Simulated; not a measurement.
**B_Si in SiC (P6_3mc): charge-transition levels and formation energies**

Charge states of B_Si in SiC (P6_3mc), set against the band edges. Model: a cell of 108 host atoms with 1 Si taken out and 1 B put in.

Calculated with an electronic-structure code; place-levels on r2SCAN runs: charge-transition levels and formation energies with image-charge correction and potential alignment at the atomic sites; PAW set soft_1.

The experiments to compare with:

“Charge spill-out and work function of few-layer graphene on SiC(0001)” (2018, arxiv:1806.04908) quotes from earlier work for SiC, 6H (bulk crystal, literature): band gap (indirect gap, experimental literature value) 3.03 eV [Literature value cited in passing in the theory part; temperature and measurement method …].

## 1. Starting point

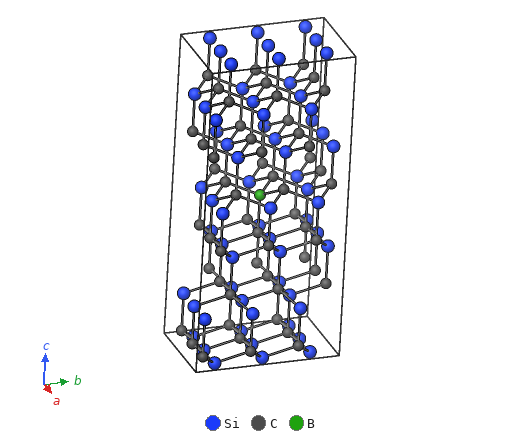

Start, viewed slightly off an axis; silicon blue, carbon dark grey, boron green. Some periodic images of atoms are drawn too.

The cell holds 108 atoms: 53 Si, 54 C and 1 B. Its edges and angles: a = 9.236 Å, b = 9.236 Å, c = 15.108 Å, α = 90.0°, β = 90.0°, γ = 120.0°. It derives from SiC (space group P6_3mc). Nearest the centre at fractional (0.667, 0.667, 0.500): B101 at 0.00 Å, C71 at 1.89 Å, C107 at 1.89 Å, C59 at 1.89 Å, C104 at 1.89 Å, Si77 at 3.08 Å, Si53 at 3.08 Å, Si5 at 3.08 Å.

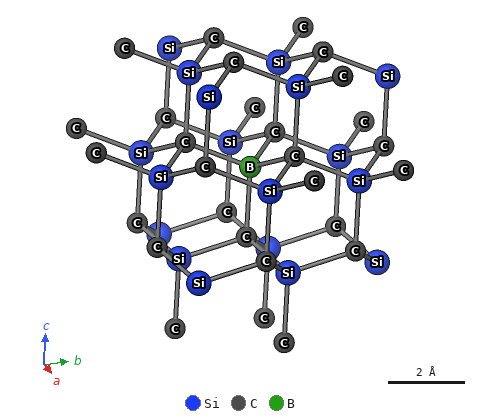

The atoms within 5 Å of the centre.

The host's dielectric constants go in as inputs: (7.09, 7.09, 7.35) for the electrons alone, (10.43, 10.43, 10.95) with the ions, computed on the host (DFPT, PBEsol, on the r2SCAN cell), and a cell off the functional's own equilibrium shifts the ionic part.

The cell's shortest repeat is 9.2 Å.

## 2. Charge states

Levels follow from differences of total energies between charge states, each relaxed by itself.

Random displacements of about 0.05 Å break the site symmetry at the start, so that the relaxation can reach a distorted minimum if there is one. Forces are taken at one point at (¼, ¼, ¼). The cell holds 1 electron more than the neutral one, with a uniform background that keeps it neutral on the whole.

The sampling was tested on the host first: at the k-points planned (1x1x1 shifted 0.25 0.25 0.25) its energy lies -0.041 eV an atom from the dense-mesh value, a large miss, so this sampling is coarse for the host.

One of the inputs; charge, spin and start change from state to state.

Contents of qm1.relax/input.yaml:

```yaml
crystal:
  lattice:
    - [3.07866498, 0.0, 0.0]
    - [-1.53933249, 2.66620208, 0.0]
    - [0.0, 0.0, 15.1078644]
  atoms:
    - { symbol: Si, position: [0.33333333, 0.66666667, 0.8329854] }
    - { symbol: Si, position: [0.66666667, 0.33333333, 0.3329854] }
    - { symbol: Si, position: [0.66666667, 0.33333333, 0.66650102] }
    - { symbol: Si, position: [0.33333333, 0.66666667, 0.16650102] }
    - { symbol: Si, position: [0.0, 0.0, 0.49972248] }
    - { symbol: Si, position: [0.0, 0.0, 0.99972248] }
    - { symbol: C, position: [0.0, 0.0, 0.87436694] }
    - { symbol: C, position: [0.0, 0.0, 0.37436694] }
    - { symbol: C, position: [0.33333333, 0.66666667, 0.70799668] }
    - { symbol: C, position: [0.66666667, 0.33333333, 0.20799668] }
    - { symbol: C, position: [0.66666667, 0.33333333, 0.54152848] }
    - { symbol: C, position: [0.33333333, 0.66666667, 0.04152848] }
  supercell: [3, 3, 1]
  defects: [{ substitution: { at: 100, symbol: B } }]
total_charge: -1
basis:
  ecutwfc: 500
  xc_grid: 2
hamiltonian:
  xc: r2scan
  pseudopotentials: { kind: paw, paw: { folder: soft_1 } }
kpoints:
  mp_grid: { grid: [1, 1, 1], shift: [0.25, 0.25, 0.25] }
scf:
  occupations: { method: fixed }
  max_iter: 100
output:
  forces: true
  charged_corrections:
    epsilon: [7.09, 7.09, 7.35]
    static_epsilon: [10.43, 10.43, 10.95]
relax:
  f_tol: 0.02
  max_steps: 80
  random_displacement: { amplitude: 0.05, seed: 1655 }
checkpoint:
  write: "../qm1.relax.run"
  compress: false
  write_wavefunctions: true
  write_every: 100000
```

On the command line:

```console
> dft run input.yaml --threads 4 --pin off --max-ram 15073MiB --backend cpu --events-out ev --progress --plain --runs-dir out
```

The relaxed structure is kept and the sampling changed to a 2×2×2 shifted mesh.

The run of this state that the levels use, under r2SCAN:

Contents of qm1.point/input.yaml:

```yaml
crystal:
  checkpoint: "../qm1.relax.run"
  host: checkpoint
total_charge: -1
basis:
  ecutwfc: 500
  xc_grid: 2
hamiltonian:
  xc: r2scan
  pseudopotentials: { kind: paw, paw: { folder: soft_1 } }
kpoints:
  mp_grid: { grid: [2, 2, 2], shift: [0.5, 0.5, 0.5] }
scf:
  occupations: { method: fermi_dirac, width: 0.01 }
  max_iter: 100
output:
  forces: true
  eigenvalues: true
  charged_corrections:
    epsilon: [7.09, 7.09, 7.35]
    static_epsilon: [10.43, 10.43, 10.95]
    defect_position: [0.666667, 0.666667, 0.499722]
  eigenstates: { localisation: true }
  populations: true
  band_densities: [{ bands: [v1, v1] }, { bands: [c1, c1] }]
  write_density: true
  write_potential: true
  volumetric_format: npy
  elf: true
checkpoint:
  read: "../qm1.relax.run"
  write: "../qm1.point.run"
  compress: false
  write_wavefunctions: false
  write_every: 100000
```

Relaxations under r2SCAN at one point at (¼, ¼, ¼); times on 4 threads of Arm Neoverse V2, shared host:

```tsv
charge	moment (μB)	occupations	outcome	steps	largest displacement against the far atoms (Å)	time
−1	0	fixed	converged	6	0.12	2.5 min
0	1	fixed	converged	8	0.13	8 min
+1	0	fixed	converged	16	0.33	6 min
+1	2	fixed	converged	7	0.14	6.8 min
```

Single points under r2SCAN at a 2×2×2 shifted mesh; times on 4 threads of Arm Neoverse V2, shared host:

```tsv
charge	moment (μB)	occupations	outcome	time
−1	0	fermi-dirac	converged	2.7 min
0	1	fermi-dirac	converged	7.1 min
+1	0	fermi-dirac	converged	2.9 min
+1	2	fermi-dirac	converged	6.7 min
```

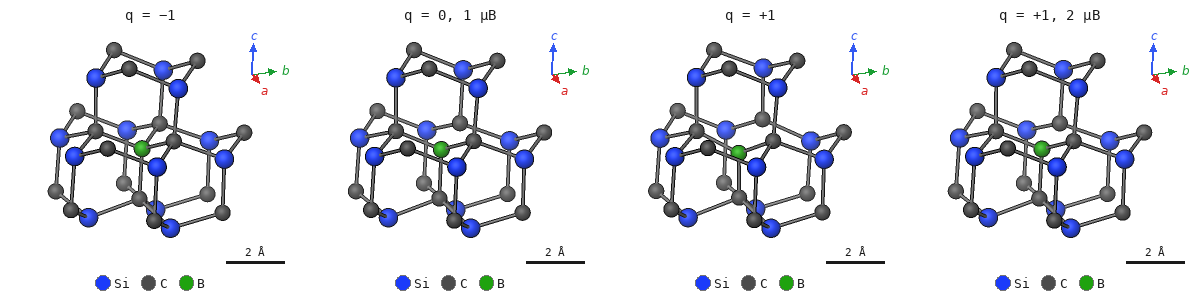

The structures near the centre after relaxation with r2SCAN, by charge.

Distances (Å) from B101 to the nearest atoms after relaxation with r2SCAN:

```tsv
charge	moment (μB)	1.	2.	3.	4.	5.	6.
−1	0	C 1.77	C 1.77	C 1.77	C 1.78	Si 3.03	Si 3.03
0	1	C 1.73	C 1.74	C 1.75	C 1.87	Si 2.99	Si 2.99
+1	0	C 1.66	C 1.66	C 1.66	C 2.40	Si 2.79	Si 2.79
+1	2	C 1.72	C 1.75	C 1.76	C 1.84	Si 3.00	Si 3.01
```

## 3. place-levels, r2SCAN

A charged cell interacts with its images and the background, and its potential has another zero than the host's. place-levels removes the first by a point-charge model, screened by the static dielectric constant since the ions have relaxed around the charge, and the second by comparing potentials at atoms far from the defect.

The host is a run of the defect-free crystal in the same cutoffs, grids and k-points, so that basis and sampling errors cancel in part in the differences. The host is run in a cell of 12 atoms on a matching mesh. Its band edges are searched through the zone by a band path, so the gap is smaller than, or equal to, that on the mesh. Chemical potentials are energies per atom of Si (diamond) and B (alpha-rhombohedral (B12)), run with the same functional and cutoff.

Contents of levels.point.yaml:

```yaml
host:
  run: host.point.run
states: [qm1.point.run, q0_M1.point.run, qp1.point.run, qp1_M2.point.run]
geometry_from:
  qm1.point.run: qm1.relax.run
  q0_M1.point.run: q0_M1.relax.run
  qp1.point.run: qp1.relax.run
  qp1_M2.point.run: qp1_M2.relax.run
  host.point.run: host.relax.run
chemical_potentials:
  Si:
    energy: -639.06578
    dataset: <sha256 of the dataset>
  B:
    energy: -156.554104
    dataset: <sha256 of the dataset>
epsilon: [7.09, 7.09, 7.35]
static_epsilon: [10.43, 10.43, 10.95]
vertical:
  - { from: qm1.point.run, to: qm1.point_neutral.run }
  - { from: qp1.point.run, to: qp1.point_neutral.run }
  - { from: qp1_M2.point.run, to: qp1_M2.point_neutral.run }
```

On the command line:

```console
> dft place-levels levels.point.yaml -- --threads 4 --pin off --max-ram 15073MiB
```

Numbers of over 12 decimals in the logs are rounded to 6 here.

Log:

```text
[... repeated set-up lines and file paths are left out, and long positions are rounded to six places ...]
(+1/0) 0.004 eV beneath the valence edge (-0.223 eV without the band-filling correction), in the valence band
(0/-1) 0.073 eV above the valence edge, 2.296 eV under the conduction edge
formation energy of charge +1: +2.855 eV with the Fermi level at the valence edge
formation energy of charge 0: +2.851 eV with the Fermi level at the valence edge
formation energy of charge -1: +2.924 eV with the Fermi level at the valence edge
vertical -1 to 0: no energy, since no alignment is typed
  the change from vertical[0].from (qm1.point.run) to vertical[0].to (qm1.point_neutral.run): by its potential at epsilon [7.09, 7.09, 7.35] it stands at 0.627 0.706 0.502, with an rms radius of about 5.2 Å (2.8 2.8 3.4 Å across the planes of the cell's [...]
vertical +1 to 0: no energy, since no alignment is typed
  the change from vertical[1].from (qp1.point.run) to vertical[1].to (qp1.point_neutral.run): by its potential at epsilon [7.09, 7.09, 7.35] it stands at 0.514 0.819 0.539, with an rms radius of about 4.0 Å (2.1 2.1 2.8 Å across the planes of the cell's [...]
vertical +1 to 0: no energy, since no alignment is typed
  the change from vertical[2].from (qp1_M2.point.run) to vertical[2].to (qp1_M2.point_neutral.run): by its potential at epsilon [7.09, 7.09, 7.35] it stands at 0.620 0.709 0.502, with an rms radius of about 6.2 Å (2.5 2.6 5.1 Å across the planes of the cell's [...]
  edges by r2scan, gap 2.368 eV; the host is sampled to repeats of 18.47 Å
  the defect's cells are sampled to repeats of 18.47 Å, like sampling
  charge +1: -47655.7810 eV with its correction of -0.068 eV, at epsilon [10.43, 10.43, 10.95], aligned at sites: -0.2348 eV, mean over 73 atomic sites at or beyond 4.62 Å from the host's site at [0.6663, 0.6671, 0.4997] by the defect at [0.6667, 0.6667, [...]
  states[3] (qp1_M2.point.run): levels filled in part (TS 0.008 eV): its energy is of no whole electron's
  charge 0: +0.000 eV for its dipole among its images, +0.000 omitted
  states[1] (q0_M1.point.run): levels filled in part (TS 0.004 eV): its energy is of no whole electron's
  charge -1: -47637.0630 eV with its correction of +0.258 eV, at epsilon [10.43, 10.43, 10.95], aligned at sites: -0.0912 eV, mean over 73 atomic sites at or beyond 4.62 Å from the host's site at [0.6663, 0.6671, 0.4997] by the defect at [0.6667, 0.6667, [...]
  charge +1: states[2] (qp1.point.run) stands 0.103 eV higher, with a moment of 0.00 μB against 2.00
  states[2] (qp1.point.run): levels filled in part (TS 0.006 eV): its energy is of no whole electron's
  of states[3] (qp1_M2.point.run): it parts from the run at its places by a charge that spreads by about 5.1 Å along one vector (2.6 Å or more is wide), by its potential at epsilon [7.09, 7.09, 7.35], taken for that of held ions (one typed too small widens [...]
  of states[1] (q0_M1.point.run): its moments are held at its close (magnetization.spin_locking), by a field of 0.019 eV a Bohr magneton, and its energy and levels are of the state that this holds: a run that lets them go can end lower; [...]
  of states[0] (qm1.point.run): how wide its charge is, is not read beside other atoms or cores, and a band state would take no correction. [...]
  of states[2] (qp1.point.run): it parts from the run at its places by a charge that spreads by about 2.1 Å along one vector (1.4 Å or more is wide), by its potential at epsilon [7.09, 7.09, 7.35], taken for that of held ions (one typed too small widens it), [...]
  of vertical[0].from (qm1.point.run): it parts from the run at its places by a charge that spreads by about 2.8 Å along one vector (1.4 Å or more is wide), by its potential at epsilon [7.09, 7.09, 7.35], taken for that of held ions (one typed too small [...]
  vertical[0].to (qm1.point_neutral.run): levels filled in part (TS 0.004 eV): its energy is of no whole electron's
  of vertical[0].to (qm1.point_neutral.run): its moments are held at its close (magnetization.spin_locking), by a field of 0.077 eV a Bohr magneton, and its energy and levels are of the state that this holds: a run that lets them go can end lower; [...]
  vertical[1].from (qp1.point.run): levels filled in part (TS 0.006 eV): its energy is of no whole electron's
  of vertical[1].from (qp1.point.run): it parts from the run at its places by a charge that spreads by about 2.1 Å along one vector (1.4 Å or more is wide), by its potential at epsilon [7.09, 7.09, 7.35], taken for that of held ions (one typed too small [...]
  of vertical[1].to (qp1.point_neutral.run): stability_check_not_made
  vertical[2].from (qp1_M2.point.run): levels filled in part (TS 0.008 eV): its energy is of no whole electron's
  of vertical[2].from (qp1_M2.point.run): its moments are held at its close (magnetization.spin_locking), by a field of 0.087 eV a Bohr magneton, and its energy and levels are of the state that this holds: a run that lets them go can end lower; [...]
  vertical[2].to (qp1_M2.point_neutral.run): levels filled in part (TS 0.005 eV): its energy is of no whole electron's
  of vertical[2].to (qp1_M2.point_neutral.run): its moments are held at its close (magnetization.spin_locking), by a field of 0.022 eV a Bohr magneton, and its energy and levels are of the state that this holds: a run that lets them go can end lower; [...]
```

It took 0.52 s on 4 threads of Arm Neoverse V2, shared host.

Levels between the charges placed, in eV above the valence top:

```tsv
	gap (eV)	(+1/0)	(0/−1)
r2SCAN	2.37	0.00	0.07
```

Corrections by state:

```tsv
charge	moment (μB)	image terms and alignment (eV)	band filling (eV)	ε used	over the lowest of its charge, as the program ranks them, band filling apart (eV)
+1	2.0	-0.068	-0.220	principal values (10.43, 10.43, 10.95)	0.000
0	1.0	0.000	-	-	0.000
−1	0.0	0.258	-	principal values (10.43, 10.43, 10.95)	0.000
+1	0.0	-0.001	-	principal values (10.43, 10.43, 10.95)	0.103
```

The charged structures listed were also run neutral, and place-levels reads from each pair, by the potential or the spins, how wide the charge is by which they differ; that can be the carrier of either run.

```tsv
charge	rms radius (Å)	spread where it is widest against the cell (Å)	wide from (Å)	reading
+1	6.2	5.11	2.62	wide
−1	5.2	2.79	1.39	wide
```

The neutral runs of these pairs need not share the spin of the lowest neutral state, and very wide values only mean spread over the cell.

From the program's caveats on the states, each cut to its opening words:

- charge +1 (2 μB): it parts from the run at its places by a charge that spreads by about 5.1 Å along one vector (2.6 Å or more is wide), by its potential at epsilon [7.09, 7.09, [...]
- charge +1 (2 μB): a band-filling correction moves a carrier to the host's band edge, which changes its energy by -0.220 eV
- charge +1 (2 μB): its alignment with the host at atomic sites is doubtful: the mean over the far sites moves by +0.1076 eV from their farther parts to their nearer, more than [...]
- charge +1 (2 μB): the host's ions (past the first shell or, of a walk that freed a part, those that it held) aren't shown at rest: they stand up to 0.049 Å off their sites, 1.53 [...]
- charge +1 (2 μB): its moments are held at its close (magnetization.spin_locking), by a field of 0.087 eV a Bohr magneton, and its energy and levels are of the state that this [...]
- charge +1 (2 μB), 0 (1 μB): flagged: stability check not made
- charge 0 (1 μB): its moments are held at its close (magnetization.spin_locking), by a field of 0.019 eV a Bohr magneton, and its energy and levels are of the state that this [...]
- charge −1: how wide its charge is, is not read beside other atoms or cores, and a band state would take no correction
- charge +1: it parts from the run at its places by a charge that spreads by about 2.1 Å along one vector (1.4 Å or more is wide), by its potential at epsilon [7.09, 7.09, [...]

The host's formation energy from the elements is -0.356 eV per atom; it sets how far the chemical potentials can move.

Limit set by the element alone; other compounds of these elements are not counted. Chemical potentials from the elements' reference states: C 0.00 eV, Si -0.71 eV, B 0.00 eV. Formation energy by charge state (C-rich; gap 2.37 eV):

```tsv
charge	at valence top (eV)	at conduction bottom (eV)	correction included (eV)
+1	2.14	4.51	-0.29
0	2.14	2.14	0.00
−1	2.21	-0.16	0.26
```

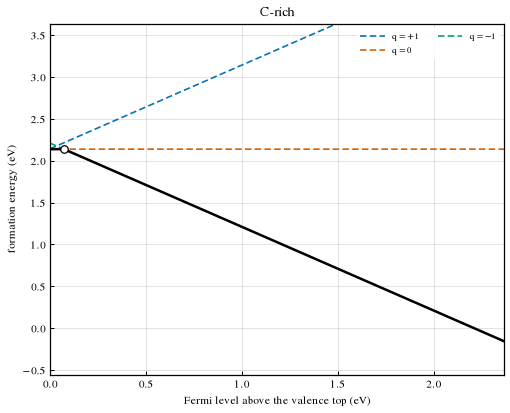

Formation energy against Fermi level; the thick line follows the lowest charge state and circles mark the transition levels.

Limit set by the element alone; other compounds of these elements are not counted. Chemical potentials from the elements' reference states: Si 0.00 eV, C -0.71 eV, B 0.00 eV. Formation energy by charge state (Si-rich; gap 2.37 eV):

```tsv
charge	at valence top (eV)	at conduction bottom (eV)	correction included (eV)
+1	2.85	5.22	-0.29
0	2.85	2.85	0.00
−1	2.92	0.56	0.26
```

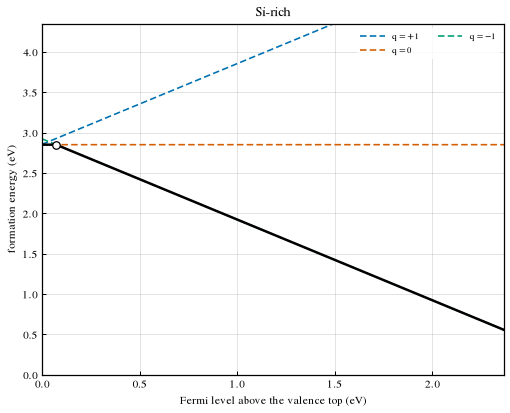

Formation energy against Fermi level; the thick line follows the lowest charge state and circles mark the transition levels.

Charge transition levels, in eV, zero at the valence-band top of the host:

```tsv
	conduction bottom	valence top
B_Si	2.37	0.00
```

```tsv
	level	energy (eV)
B_Si	(+1/0)	0.00
B_Si	(0/−1)	0.07
```

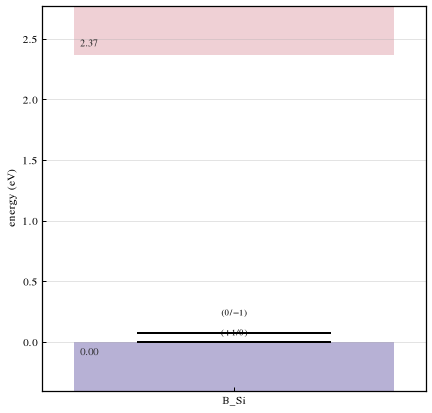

Charge transition levels. Shaded: valence and conduction bands.

## 4. Effect of the sampling

The relaxations' own energies give the levels at their sampling, for comparison.

Contents of levels.relax_mesh.yaml:

```yaml
host:
  run: host.relax.run
states: [qm1.relax.run, q0_M1.relax.run, qp1.relax.run, qp1_M2.relax.run]
chemical_potentials:
  Si:
    energy: -639.06578
    dataset: <sha256 of the dataset>
  B:
    energy: -156.554104
    dataset: <sha256 of the dataset>
```

On the command line:

```console
> dft place-levels levels.relax_mesh.yaml -- --threads 4 --pin off --max-ram 15073MiB
```

Log:

```text
[...]
(0/-1) 0.013 eV above the valence edge, 2.365 eV under the conduction edge
formation energy of charge +1: +3.101 eV with the Fermi level at the valence edge
formation energy of charge 0: +2.907 eV with the Fermi level at the valence edge
formation energy of charge -1: +2.920 eV with the Fermi level at the valence edge
  edges by r2scan, gap 2.378 eV; the host is sampled to repeats of 16.00 Å
[... the lines on each state left out ...]
```

The job ended after 0.15 s (4 threads).

Levels between neighbouring charges, in eV above the valence top:

```tsv
	gap (eV)	(+1/0)	(0/−1)
one point at (¼, ¼, ¼)	2.38	-0.19	0.01
a 2×2×2 shifted mesh	2.37	0.00	0.07
```

Going from one point at (¼, ¼, ¼) to a 2×2×2 shifted mesh moves the levels that carry no band-filling term by up to 0.06 eV and formation energies against the elements by up to 0.25 eV; band-filling terms, which differ between samplings, are in these energies.

## 5. What came out

| Quantity | Value |
| --- | --- |
| gap of the host | 2.37 eV (r2SCAN) |
| level (plus 1/0) | 0.00 eV below the valence top (-0.22 eV above the valence top without the band-filling term) |
| level (0/minus 1) | 0.07 eV above the valence top |
| lowest of the charges placed, just above the valence top (0.02 eV) | 0 |
| lowest of the charges placed, just below the conduction bottom (0.02 eV) | −1 |
| lowest formation energy at mid-gap of the charges run, C-rich | 1.03 eV |
| lowest formation energy at mid-gap of the charges run, Si-rich | 1.74 eV |
| standing of these levels | doubtful, see below |

**Reading.** Of the charges placed (−1, 0 and +1), the lowest changes at 0.07 eV (0/−1) above the valence top, in a gap of 2.37 eV. A neutral run at a charged structure lies 0.05 eV below the neutral state placed. Unless it holds a band carrier, charge 0 isn't at its lowest here, and with that energy the steps would read (+1/0) -0.05 eV and (0/−1) 0.12 eV, which can change which charges are lowest. (0/−1) lies nearer to a band edge than the share of the finite-size correction in it (0.26 eV), and that correction holds for a localised charge alone. (0/−1) lies 0.07 eV from a band edge, less than the doubt on such levels. Charges below −1 were not placed, so these runs say nothing of levels that involve them. States placed: +1 at 2 μB and 0 μB; 0 at 1 μB; −1 at 0 μB. Other spin states or structures, where not listed, weren't placed. The program finds carriers beyond a band edge of the host and adds a band-filling term at charge +1 (-0.22 eV); steps to such a charge show no bound level, and a defect level inside a band would be read the same way. B is taken at its element; compounds, which aren't counted here, bound the chemical potentials and would shift these formation energies. Going from one point at (¼, ¼, ¼) to a 2×2×2 shifted mesh moves the levels that carry no band-filling term by up to 0.06 eV and formation energies against the elements by up to 0.25 eV; band-filling terms, which differ between samplings, are in these energies. The program doubts the alignment of potentials for at least one state, a sign that the cell is small. What this leaves open: r2SCAN makes the gap too small and tends to spread out bound carriers; force components of up to 0.54 eV/Å remain in a run at the final settings.

Calculation against experiment:

```
                             quantity  measured           r2SCAN
band gap (least gap of the host) (eV)      3.03  2.37 (-0.66 eV)
```

Measured values from arxiv:1806.04908 (2018).

Verdict: The band gap is off by -0.66 eV: a clear miss. Local and semilocal functionals usually give gaps below the measured ones. Zero-point and thermal motion shift the measured gap.

[Logs are printed without paths, hosts, clocks, repeated set-up lines and the standing remarks that a program may print on its own settings, such as how far it seeks lower states.]

[Hosts, paths, dates, database ids (printed as entryN), source tags and the programs' standing remarks are cut or masked in the printed files.]

[Where a table of states has a column of steps, it counts the stored structures, which are thinned; the runs took as many ionic steps or more.]

[A defect's name tells the site on which it was built; relaxed atoms can leave that site.]

[For some hosts the program warned that the k-mesh of the response run may be too coarse for force constants and the static dielectric constant; such warnings are not shown here.]
